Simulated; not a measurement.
# Formation energy of O_i in HfO₂

An O interstitial, placed in a void with 6 neighbours (O_i) in HfO₂ (P2₁/c), in a supercell of 96 atoms, by HSE06, at geometries from r²SCAN. Formation energies are given with chemical potentials of the pure elements. For O this is the O-rich limit, where the defect costs the least; under Hf-rich conditions every energy is 5.45 eV higher. Each straight piece belongs to one charge state, whose charge is the slope; dots mark the transition levels.

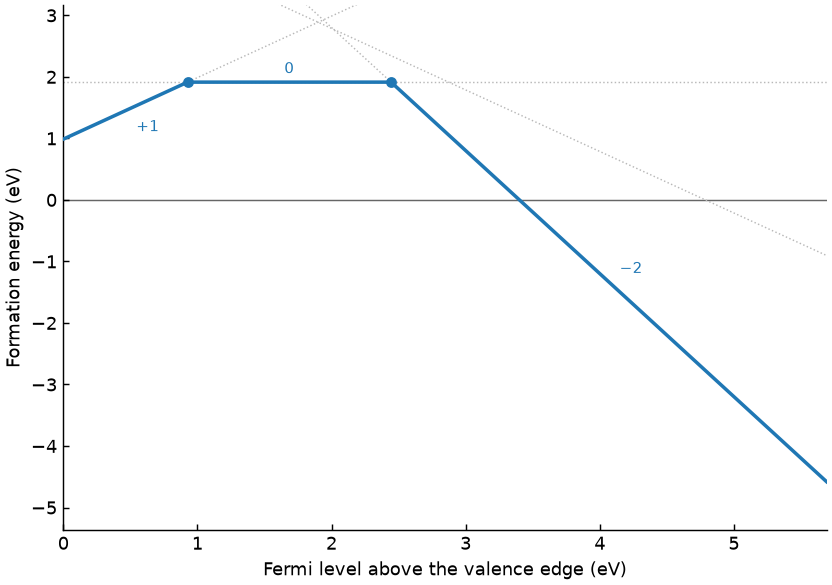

From the valence edge to the conduction edge the lowest charge state goes +1 → 0 → −2. The transition levels are ε(+1/0) = 0.93 eV and ε(0/−2) = 2.44 eV above the valence edge. −1 is never the lowest state: the defect goes from 0 straight to −2, which is called negative-U behaviour. The formation energy is negative above about 3.4 eV; the crystal would take up the defect until the Fermi level leaves that range.

Charge states from +1 to −2 were run. Only this site was run; in some charge states another one may be lower. The corrections for finite cell size reach 0.18 eV. The gap is 5.69 eV in HSE06.

Values given without a source come from calculations.

Wall times in the study that this comes from, which may hold more runs than are used here, on shared hosts:

| run | level | formula | atoms | charge | k-mesh | cutoff | hardware | wall time |
| --- | --- | --- | --- | --- | --- | --- | --- | --- |
| SCF | HSE06 | Hf32O65 | 97 | -2 | 1×1×1 | 420 eV | 1 × NVIDIA GB200 with 32 threads of Arm Neoverse V2 | 9.8 s |
| SCF and fields at the nuclei | HSE06, spin-polarised | Hf32O65 | 97 | -2 | 1×1×1 | 420 eV | 1 × NVIDIA GB200 with 32 threads of Arm Neoverse V2 | 28 s |
| SCF and fields at the nuclei | HSE06, spin-polarised | Hf32O65 | 97 | -1 | 1×1×1 | 420 eV | 1 × NVIDIA GB200 with 32 threads of Arm Neoverse V2 | 29 s |
| SCF | HSE06 | Hf32O65 | 97 | 0 | 1×1×1 | 420 eV | 1 × NVIDIA GB200 with 32 threads of Arm Neoverse V2 | 14 s |
| SCF and fields at the nuclei | HSE06, spin-polarised | Hf32O65 | 97 | 0 | 1×1×1 | 420 eV | 1 × NVIDIA GB200 with 32 threads of Arm Neoverse V2 | 29 s |
| SCF and fields at the nuclei | HSE06, spin-polarised | Hf32O65 | 97 | +1 | 1×1×1 | 420 eV | 1 × NVIDIA GB200 with 32 threads of Arm Neoverse V2 | 28 s |
| SCF and bands | HSE06 | HfO2 | 12 | 0 | 2×2×2 | 420 eV | 1 × NVIDIA GB200 with 32 threads of Arm Neoverse V2 | 1.8 min |
| place-levels (post-processing) | HSE06 | Hf32O65 | 97 | 0 | – | – | 32 threads of Arm Neoverse V2 | 0.36 s |

Each time is that of one step. Some steps read the files of earlier runs, which need not all be listed here.
